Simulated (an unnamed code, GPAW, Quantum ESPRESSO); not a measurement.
# Monolayer H-WS2: surface electronic structure, part 2 of 7

Aim: the bands that angle-resolved photoemission would see on monolayer H-WS2, and the vacuum level. Spin–orbit coupling is left out of the bands unless a step names it.

From the literature, measured:
- Band energy, valence band maximum at K, binding energy below Fermi level: 1.59 eV (nanoARPES, EDC fit; CVD island on bilayer graphene/SiC, n-type; 300 K; Relative to Fermi level, so depends on substrate and doping; peak positions vary up to 70 meV on the same substrate). “Nanoscale mapping of quasiparticle band alignment”, 2019, pmc:6650412.
- Band energy, conduction band minimum at K against Fermi level: 0.78 eV (time-resolved ARPES; singly-oriented epitaxial single layer on Au(111), photoexcited; 300 K; Relative to Fermi level set by Au(111) substrate; transiently populated band after photoexcitation; 390 meV resolution.). “Larger than 80\,% Valley Polarization of Free Carriers in Singly-Oriented Single Layer WS2 on Au(111)”, 2019, arxiv:1907.10553.
- Band energy, valence band top at K above that at Gamma, twist angle 43 deg: 0.34 eV (nano-ARPES; CVD monolayer flake 2 transferred onto epitaxial graphene; 70 K; Strained flake on graphene; this energy difference is strain sensitive and was used to determine the strain from DFT). “Strain and Spin-Orbit Coupling Engineering in Twisted WS2/Graphene Heterobilayer”, 2021, pmc:8625993.

unnamed code, Quantum ESPRESSO 7.5 and GPAW 26.7.0; DFT, PBEsol, plane-wave PAW, default files, scalar-relativistic (the session's first sound run).

So far, gap on the k-mesh (eV): step 3 (relaxing the atoms) 1.99.

## Step 4: Layer-resolved bands, DOS and potential

The main run: bands along the zone's path, the projected DOS and the planar potential.

File input.yaml:

```yaml
crystal:
  lattice:
    - [3.1241534143, 0.0, 0.0]
    - [-1.5620767071, 2.7055962221, 0.0]
    - [0.0, 0.0, 18.130357]
  atoms:
    - { symbol: S, position: [0.0, 0.0, 0.5863991974] }
    - { symbol: W, position: [0.6666666667, 0.3333333333, 0.499632805] }
    - { symbol: S, position: [0.0, 0.0, 0.4129311636] }
kpoints:
  mp_grid: { grid: [12, 12, 1] }
scf:
  occupations: { method: fermi_dirac, width: 0.02 }
  n_extra_bands: 8
hamiltonian:
  xc: pbesol
  pseudopotentials: { kind: paw }
output:
  forces: true
  write_potential: true
  volumetric_format: []
  efg: { contact_densities: true }
  dos:
    projected: true
    de: 0.05
    e_range: [-30, 12]
    method: { smearing: { sigma: 0.12, scheme: gaussian } }
  eigenstates:
    kpoints:
      - [0.33333333, 0.33333333, 0.0]
      - [0.31666667, 0.31666667, 0.0]
      - [0.3, 0.3, 0.0]
      - [0.28333333, 0.28333333, 0.0]
      - [0.26666667, 0.26666667, 0.0]
      - [0.25, 0.25, 0.0]
      # [... 40 more points ...]
      - [0.36666667, 0.26666667, 0.0]
      - [0.35, 0.3, 0.0]
    e_range: [-8.0, 6.0]
    unfold:
      supercell_matrix: [[1, 0, 0], [0, 1, 0], [0, 0, 1]]
      layers:
        axis: 3
        edges: [0.193046, 0.434994, 0.456317, 0.543683, 0.565006, 0.806954]
```

On the command line:

```sh
> dft run input.yaml --threads 8 --pin off --max-ram 14336MiB --backend cpu --events-out ev --progress --plain --runs-dir out
```

Numbers of over 12 decimals in the logs are rounded to 6 here.

Log:

```text
[...]
W: output.efg is read without spin–orbit coupling, which moves field gradients at and beside such atoms by some per cent and up to a factor of two; PAW files take it under magnetization.noncollinear and magnetization.spin_orbit
[...]
Crystal: 3 atoms, lattice volume = 153.250 Å³
Basis set: ecut = 420 eV, 2989 PW (Γ), exchange–correlation on 48×48×250 points (8 copies of the dense FFT grid, shifted against one another)
Bands: 21, of which v1, the nominal top of the filled ones, is band 13 counted from 1 (12 counted from 0)
Symmetry: 6 space group operations
[...]
k-points: 19 of 144 (time reversal used)
[...]
SCF iter   1: F=—  HF=-12029.061042 eV  |F-HF|=—  |Δ(HF+E_count)|=         —  Δρ=5.70e-3  dr2=1.17e-1  ethr=1.77e-3  ⟨swp⟩=9.4  Hψ=2840  notcnv=0
[...]
SCF iter   9: F=-12029.049797 eV  HF=-12029.049797 eV  |F-HF|=1.09e-8  |Δ(HF+E_count)|=   6.16e-8  Δρ=2.17e-6  dr2=1.83e-8  ethr=3.85e-10  ⟨swp⟩=20.1  Hψ=3734  notcnv=0
SCF 1 converged in 9 iterations: F = -12029.049797 eV  dr2 = 1.83e-8
[...]
NSCF: frozen V_eff on 48 k-points
SCF converged after 9 iterations
Free energy (F): -12029.049797 eV
[...]
Internal energy: -12029.049797 eV  (E = F + TS)
E sigma→0 (E₀):  -12029.049797 eV
Fermi energy:    1.067408 eV
[...]
--- Forces (eV/Å), atoms counted from 1 ---
  atom   1  S      0.00000000     0.00000000     0.03657952
  atom   2  W     -0.00000000    -0.00000000     0.02010016
  atom   3  S      0.00000000    -0.00000000    -0.05665009
  max |Σ_I F_I| component: 2.96e-5 eV/Å
--- PAW observables at the nuclei: V_zz in 10²¹ V/m², potentials from the cell's mean, atoms counted from 1 ---
  atom   1  S  V_zz =    -4.753136   η = 0.0000   by run symmetry: allowed
            electrostatic potential = -1625.923932 V   contact ρ = 19703.237149 e/Å³
  atom   2  W  V_zz =   -16.791834   η = 0.0000   by run symmetry: allowed
            electrostatic potential = -14793.629788 V   contact ρ = 8810863.933226 e/Å³
  atom   3  S  V_zz =    -4.773466   η = 0.0000   by run symmetry: allowed
            electrostatic potential = -1625.923777 V   contact ρ = 19703.222866 e/Å³
--- Band table (eV; the first three rows and the last of 19) ---
  k-point 0: bands = [... 9 lower, -2.1795, -1.4359, -1.4359, -0.1288, 3.1279, 3.1279, 3.2870, 3.2870, ... 4 higher]
  k-point 1: bands = [... 9 lower, -2.5453, -1.6308, -1.2880, -0.1693, 2.9557, 3.0137, 3.1736, 3.3551, ... 4 higher]
  k-point 2: bands = [... 9 lower, -2.2774, -2.0819, -1.3210, -0.3951, 2.4606, 2.9320, 3.0142, 3.8686, ... 4 higher]
  k-point 18: bands = [... 9 lower, -3.8262, -3.2750, -2.3719, 0.0838, 2.1178, 3.3375, 4.2837, 5.9626, ... 4 higher]
```

Run time: 3.4 s. Hardware: 8 threads of Arm Neoverse V2, shared host; peak memory 0.55 GiB.

This step gave:

```yaml
free_energy: -12029.0498 eV
zero_of_energy: valence-band maximum
share_of_occupied_states_in_no_projected_shell: 0.0132 of the occupied states in the window
```

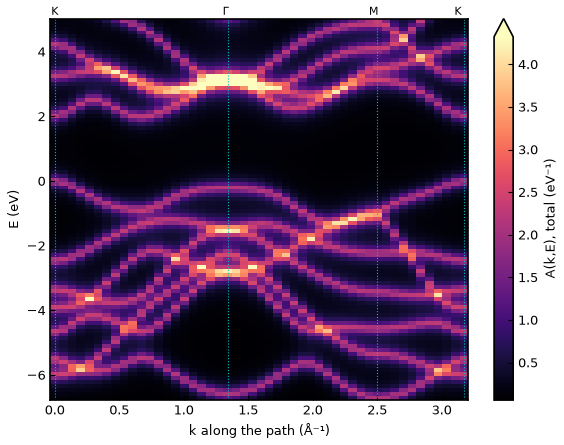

A(k,E), total over k along the path and E. Zero: valence-band maximum.

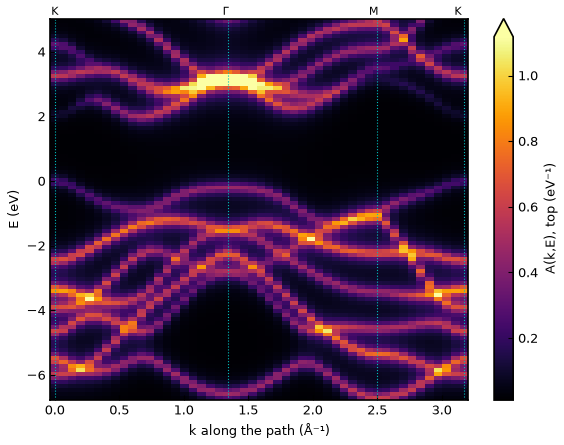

A(k,E), top over k along the path and E. Zero: valence-band maximum.

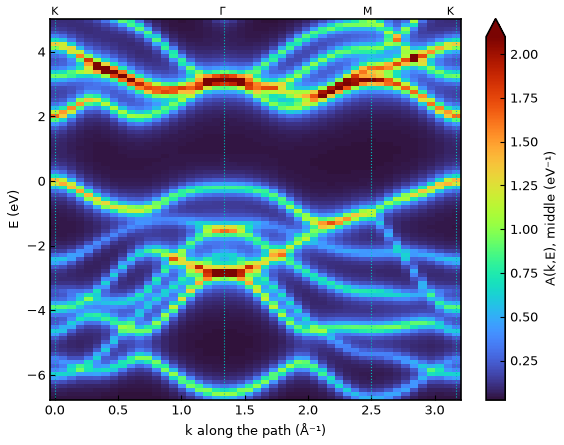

A(k,E), middle over k along the path and E. Zero: valence-band maximum.

Peaks of A(k,E) at the labelled points: for each region the eleven nearest the zero at most, each over 6 % of that point's highest, and the highest may be left out; weight and spread sum the levels within three half widths or 0.3 eV, so near peaks share levels. Peaks of the spectral function, the first 40 of 74 rows:

| point | weight on | E (eV) | A (1/eV) | weight near the peak | rms spread of levels (eV) |
| --- | --- | --- | --- | --- | --- |
| K | total | -6 | 2.368 | 1 | 0 |
| K | total | -5.54 | 2.414 | 1 | 0 |
| K | total | -4.66 | 2.333 | 1 | 0 |
| K | total | -3.92 | 2.404 | 1 | 0 |
| K | total | -3.36 | 2.378 | 1 | 0 |
| K | total | -2.46 | 2.234 | 1 | 0 |
| K | total | 0 | 2.162 | 1 | 0 |
| K | total | 2.04 | 2.181 | 1 | 0 |
| K | total | 3.26 | 2.218 | 1 | 0 |
| K | total | 4.2 | 2.214 | 1 | 0 |
| K | top | -6 | 0.584 | 0.24 | 0 |
| K | top | -5.54 | 0.733 | 0.311 | 0 |
| K | top | -4.66 | 0.644 | 0.275 | 0 |
| K | top | -3.92 | 0.65 | 0.262 | 0 |
| K | top | -3.36 | 0.902 | 0.393 | 0 |
| K | top | -2.46 | 0.669 | 0.299 | 0 |
| K | top | 0 | 0.247 | 0.112 | 0 |
| K | top | 2.04 | 0.098 | 0.039 | 0 |
| K | top | 3.26 | 0.574 | 0.266 | 0 |
| K | top | 4.2 | 0.315 | 0.139 | 0 |
| K | middle | -6 | 0.642 | 0.283 | 0 |
| K | middle | -5.54 | 0.373 | 0.136 | 0 |
| K | middle | -4.66 | 0.618 | 0.265 | 0 |
| K | middle | -3.92 | 0.904 | 0.404 | 0 |
| K | middle | -3.38 | 0.227 | 0.064 | 0 |
| K | middle | -2.46 | 0.6 | 0.27 | 0 |
| K | middle | 0 | 1.54 | 0.718 | 0 |
| K | middle | 2.04 | 1.661 | 0.771 | 0 |
| K | middle | 3.26 | 0.936 | 0.411 | 0 |
| K | middle | 4.2 | 1.367 | 0.624 | 0 |
| Γ | total | -6.58 | 2.138 | 1 | 0 |
| Γ | total | -2.82 | 4.455 | 2 | 0 |
| Γ | total | -2.26 | 2.588 | 1 | 0 |
| Γ | total | -1.52 | 4.422 | 2 | 0 |
| Γ | total | -0.22 | 2.225 | 1 | 0 |
| Γ | total | 3.12 | 6.669 | 4 | 0.08 |
| Γ | top | -6.58 | 0.482 | 0.226 | 0 |
| Γ | top | -2.82 | 0.547 | 0.23 | 0 |
| Γ | top | -2.26 | 0.738 | 0.315 | 0 |
| Γ | top | -1.52 | 0.874 | 0.392 | 0 |

The DOS has structure finer than the step of the table below, so its rows give means over 2 eV, whole bins alone (the curve runs from -16.7 to 6.16 eV). Peaks (eV: height): total -12.4: 4.30, -4.4: 4.85, -3.6: 4.28, 2.9: 4.76; S 3p -4.4: 2.74, -3.6: 2.85, -2.0: 3.04, -1.3: 2.02; W 5d -4.4: 1.37, -0.9: 1.56, 3.0: 2.91, 3.5: 2.27; S 3s -12.4: 3.37, -4.4: 0.431; W 6s -14.5: 0.218, -14.1: 0.230, -13.6: 0.215, 5.6: 0.366.

* holds the states left over by the projection beside any projected weight of its own. The DOS by E, zero at the valence-band maximum; means over each step; values in states/eV/cell:

| E (eV) | total | S 3p | W 5d | S 3s | W 6s | W 6p* |
| --- | --- | --- | --- | --- | --- | --- |
| -14 | 0.702 | 0.0332 | 0.0276 | 0.499 | 0.134 | 0.00704 |
| -12 | 1.29 | 0.0348 | 0.200 | 1.02 | 0.0231 | 0.0104 |
| -10 | 0 | 0 | 0 | 0 | 0 | 0 |
| -8 | 7.6e-5 | 4.9e-5 | 1.3e-5 | 4.0e-6 | 8.7e-6 | 1.4e-6 |
| -6 | 1.46 | 0.879 | 0.426 | 0.0543 | 0.0717 | 0.0263 |
| -4 | 2.35 | 1.43 | 0.702 | 0.120 | 0.0520 | 0.0470 |
| -2 | 2.37 | 1.62 | 0.628 | 0.0528 | 0.0126 | 0.0579 |
| 0 | 0.819 | 0.264 | 0.512 | 0.0120 | 0.00881 | 0.0221 |
| 2 | 1.46 | 0.505 | 0.845 | 0.0203 | 0.0190 | 0.0695 |
| 4 | 2.29 | 0.767 | 1.25 | 0.0743 | 0.0238 | 0.171 |

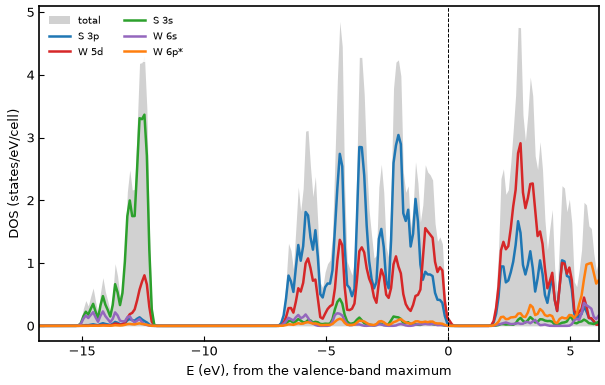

DOS against E.

Sums over each group's atoms; a table of it gives point samples, which can step over narrow peaks. The DOS of the group by E, zero at the valence-band maximum; values in states/eV:

| E (eV) | layer 2: W 5d | layer 1: S 3p | layer 3: S 3p | layer 1: S 3s | layer 3: S 3s | layer 2: W 6s |
| --- | --- | --- | --- | --- | --- | --- |
| -15.0 | 3.8e-4 | 0.00252 | 0.00253 | 0.0502 | 0.0504 | 0.0743 |
| -12.5 | 0.743 | 0.0456 | 0.0454 | 1.66 | 1.65 | 0.0437 |
| -10.0 | 0 | 0 | 0 | 0 | 0 | 0 |
| -7.5 | 0 | 0 | 0 | 0 | 0 | 0 |
| -5.0 | 0.217 | 0.300 | 0.298 | 0.0162 | 0.0162 | 0.00212 |
| -2.5 | 0.487 | 0.342 | 0.345 | 0.0108 | 0.0108 | 0.00234 |
| 0.0 | 0.164 | 0.0306 | 0.0307 | 7.7e-4 | 7.7e-4 | 0.00162 |
| 2.5 | 1.40 | 0.397 | 0.393 | 0.0117 | 0.0113 | 0.0355 |
| 5.0 | 0.700 | 0.302 | 0.302 | 0.0486 | 0.0487 | 0.0277 |

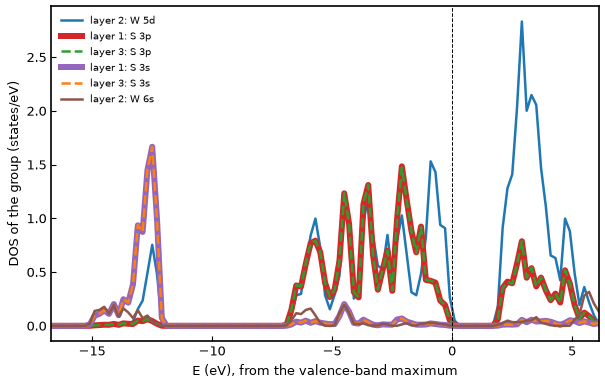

DOS of the group, plotted against E.

This run's widths, added to any smearing of the DOS itself: Gaussian 0.35 eV, Lorentzian 0.1 eV plus 0.08 an eV of depth. Intensity against binding energy, zero at the valence-band maximum; values in % of the maximum within 13 eV:

| binding energy (eV) | 21.2 eV | 40.8 eV | 400 eV | 1486.7 eV | 8047.8 eV |
| --- | --- | --- | --- | --- | --- |
| -1 | 2.00 | 2.00 | 1.97 | 2.21 | 2.11 |
| 0 | 24.0 | 24.1 | 15.1 | 23.9 | 24.2 |
| 1 | 88.1 | 86.9 | 67.3 | 88.7 | 86.0 |
| 2 | 78.9 | 73.4 | 98.4 | 83.5 | 69.2 |
| 3 | 62.6 | 60.1 | 61.0 | 64.1 | 57.8 |
| 4 | 57.9 | 55.7 | 64.6 | 63.2 | 57.5 |
| 5 | 42.7 | 41.0 | 49.5 | 47.2 | 43.0 |
| 6 | 49.4 | 47.7 | 52.8 | 53.5 | 50.7 |
| 7 | 9.89 | 9.79 | 12.3 | 11.8 | 11.4 |
| 8 | 2.63 | 3.04 | 4.14 | 4.18 | 4.25 |
| 9 | 1.33 | 2.11 | 3.41 | 3.56 | 3.85 |
| 10 | 0.828 | 2.37 | 4.50 | 4.82 | 5.48 |
| 11 | 0.572 | 4.52 | 9.42 | 10.3 | 12.0 |
| 12 | - | 17.6 | 37.2 | 41.2 | 48.0 |
| 13 | - | 23.6 | 56.9 | 61.1 | 72.5 |
| 14 | - | 8.22 | 23.4 | 24.4 | 30.9 |
| 15 | - | 3.33 | 9.98 | 10.4 | 13.7 |
| 16 | - | 1.46 | 3.88 | 4.07 | 5.18 |

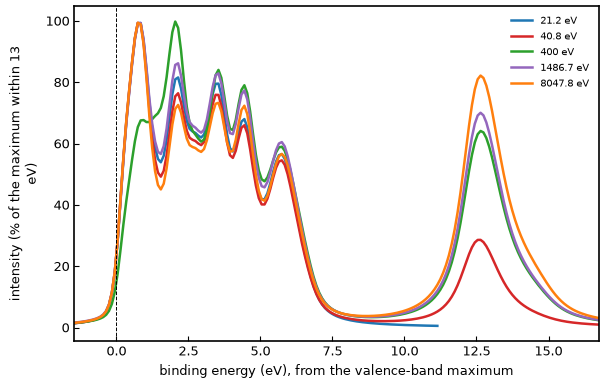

Intensity, plotted against binding energy.

Maxima picked by a test of local sharpness, so broad peaks and shoulders can be missing; peaks within 0.45 eV of a curve's cut are left out. Valence peaks, by row:

| photon energy (eV) | binding energy (eV) | height (% of the maximum within 13 eV) | main shell | its share (%) |
| --- | --- | --- | --- | --- |
| 21.2 | 5.716 | 56.69 | W 5d | 76.13 |
| 21.2 | 4.416 | 68.21 | W 5d | 74.05 |
| 21.2 | 3.516 | 80 | W 5d | 74.78 |
| 21.2 | 2.116 | 81.98 | W 5d | 68.82 |
| 21.2 | 0.8164 | 100 | W 5d | 89.29 |
| 40.8 | 12.62 | 28.68 | W 5d | 57.29 |
| 40.8 | 5.716 | 54.65 | W 5d | 81.7 |
| 40.8 | 4.416 | 66.19 | W 5d | 78.87 |
| 40.8 | 3.466 | 76.32 | W 5d | 81.28 |
| 40.8 | 2.116 | 76.69 | W 5d | 75.97 |
| 40.8 | 0.7664 | 100 | W 5d | 92.59 |
| 400 | 12.67 | 64.17 | S 3s | 86.82 |
| 400 | 5.716 | 59.1 | S 3p | 64.32 |
| 400 | 4.416 | 79.14 | S 3p | 62.75 |
| 400 | 3.516 | 84.12 | S 3p | 67.53 |
| 400 | 2.066 | 100 | S 3p | 73.35 |
| 400 | 0.9164 | 67.8 | W 5d | 49.02 |
| 1487 | 12.62 | 70.04 | S 3s | 76.08 |
| 1487 | 5.716 | 60.6 | W 5d | 69 |
| 1487 | 4.416 | 77.51 | W 5d | 63.07 |
| 1487 | 3.516 | 83.21 | W 5d | 69.54 |
| 1487 | 2.116 | 86.66 | W 5d | 62.96 |
| 1487 | 0.8164 | 100 | W 5d | 86.31 |
| 8048 | 12.67 | 82.21 | S 3s | 76.75 |
| 8048 | 5.716 | 56.65 | W 5d | 79.16 |
| 8048 | 4.416 | 72.49 | W 5d | 72.33 |
| 8048 | 3.516 | 73.6 | W 5d | 84.33 |
| 8048 | 2.116 | 72.78 | W 5d | 80.4 |
| 8048 | 0.7664 | 100 | W 5d | 92.99 |

From the valence-band maximum. Table of planar mean, electrostatic potential by z:

| z (Å) | planar mean, electrostatic potential (eV) |
| --- | --- |
| 0 | 5.71 |
| 2 | 5.71 |
| 4 | 5.71 |
| 6 | 5.23 |
| 8 | -7.36 |
| 10 | -6.87 |
| 12 | 5.01 |
| 14 | 5.71 |
| 16 | 5.71 |

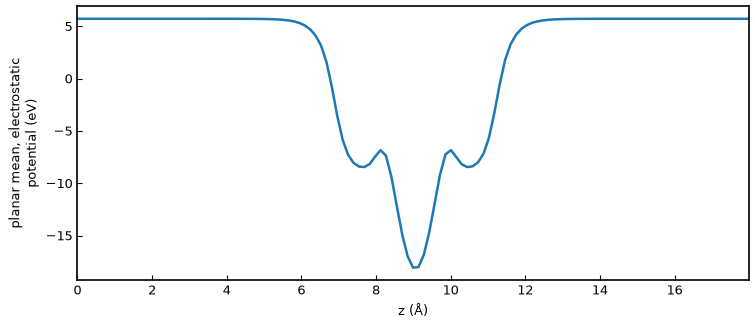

Planar mean, electrostatic potential against z.

The intensity has structure finer than the step of the table below, so its rows give means over 2 eV, whole bins alone (the curve runs from -16.7 to 1.46 eV). Peaks (eV: height): S K-beta -2.0: 99.8; S K-beta, E along x -3.4: 87.1; S K-beta, E along y -3.4: 87.1; S K-beta, E along z -4.3: 92.5, -2.0: 130; S L2,3 -12.6: 99.9, -4.4: 16.4.

Shapes are the site's partial DOS without matrix elements, which overweights lines from ligand s bands. Intensity against emission energy less the core level's binding energy, zero at the valence-band maximum; means over each step; values in % of the unpolarised maximum:

| emission energy less the core level's binding energy (eV) | S K-beta | S K-beta, E along x | S K-beta, E along y | S K-beta, E along z | S L2,3 | W L-beta5 |
| --- | --- | --- | --- | --- | --- | --- |
| -14 | 2.23 | 2.08 | 2.08 | 2.51 | 41.1 | 17.9 |
| -12 | 2.58 | 2.43 | 2.43 | 2.87 | 57.4 | 23.3 |
| -10 | 2.49 | 2.56 | 2.56 | 2.36 | 6.10 | 27.4 |
| -8 | 7.82 | 8.53 | 8.53 | 6.38 | 2.27 | 41.7 |
| -6 | 45.8 | 50.4 | 50.4 | 36.4 | 5.24 | 69.7 |
| -4 | 74.5 | 73.1 | 73.1 | 77.4 | 9.04 | 93.8 |
| -2 | 84.0 | 74.5 | 74.5 | 103 | 4.67 | 97.1 |
| 0 | 23.7 | 20.9 | 20.9 | 29.5 | 1.33 | 72.3 |

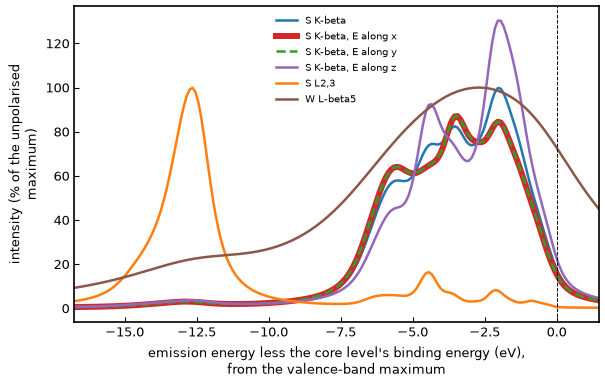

Intensity against emission energy less the core level's binding energy.

Sums over each group's atoms; left-over states aren't shared out by site. Site centres, by row:

| group | element | shell | occupied states | centre of occupied part (eV) | centre up to the window's top (eV) |
| --- | --- | --- | --- | --- | --- |
| layer 1 | S | 3s | 1.763 | -11.7 | -10.58 |
| layer 1 | S | 3p | 4.263 | -3.535 | -1.792 |
| layer 2 | W | 6s | 0.6097 | -9.554 | -4.567 |
| layer 2 | W | 5d | 4.991 | -3.888 | -0.4284 |
| layer 3 | S | 3s | 1.763 | -11.71 | -10.58 |
| layer 3 | S | 3p | 4.263 | -3.537 | -1.793 |

Window up to 6.2 eV. Shell moments, by row:

| element | shell | occupied states an atom | centre of occupied part (eV) | rms width of occupied part (eV) | centre up to the window's top (eV) | rms width up to the window's top (eV) |
| --- | --- | --- | --- | --- | --- | --- |
| S | 3s | 1.763 | -11.71 | 3.168 | -10.58 | 5.105 |
| S | 3p | 4.263 | -3.536 | 2.078 | -1.792 | 3.582 |
| W | 6s | 0.6097 | -9.554 | 4.706 | -4.567 | 7.921 |
| W | 6p* | 0.3416 | -4.079 | 3.448 | 2.988 | 4.156 |
| W | 5d | 4.991 | -3.888 | 3.303 | -0.4284 | 4.409 |

The spectra weight each projected shell by its atomic cross section (Dirac–Hartree–Slater) and angular factor, for unpolarised light with the analyser at 45° from the beam. Broadening, on top of any smearing of the DOS itself: a Gaussian of 0.35 eV and a Lorentzian of 0.1 eV plus 0.08 times the binding energy (full widths), Fermi edge at 300 K. Each atom is damped by exp[−depth/(λ cos θ)], θ = 60° from the normal, λ from the universal curve. Curves are cut 10 eV under the photon energy, above any shell that the free atom's threshold puts out of reach, or at the lower edge of the window: 11.2 eV at 21.2 eV, 16.8 eV at 40.8 eV, 16.8 eV at 400 eV, 16.8 eV at 1486.7 eV and 16.8 eV at 8047.8 eV. A star in tables and legends marks shells that hold the states left over by the projection (1.3 % of the filled ones), a stand-in for orbitals that the files don't project on. Dipole terms alone, which is rough above 3 keV; no background, satellites or final-state effects.

How the area divides among the shells (%):

| shell | 21.2 eV | 40.8 eV | 400 eV | 1486.7 eV | 8047.8 eV |
| --- | --- | --- | --- | --- | --- |
| S 3s | 0.0 | 7.0 | 26.5 | 24.4 | 29.0 |
| S 3p | 23.2 | 14.5 | 48.6 | 17.7 | 5.0 |
| W 6s | 0.0 | 0.1 | 0.6 | 1.1 | 4.1 |
| W 5d | 76.6 | 78.3 | 24.1 | 56.6 | 61.1 |

[end of part 2 of 7]

[Logs are printed without paths, hosts, clocks, repeated set-up lines and the standing remarks that a program may print on its own settings, such as how far it seeks lower states.]

[Hosts, paths, dates, database ids (printed as entryN), source tags and the programs' standing remarks are cut or masked in the printed files.]

[Maps of the electrostatic potential energy from the unnamed code leave out the sawtooth potential of an applied field or a dipole correction, so their vacuum need not be flat; work functions include it.]
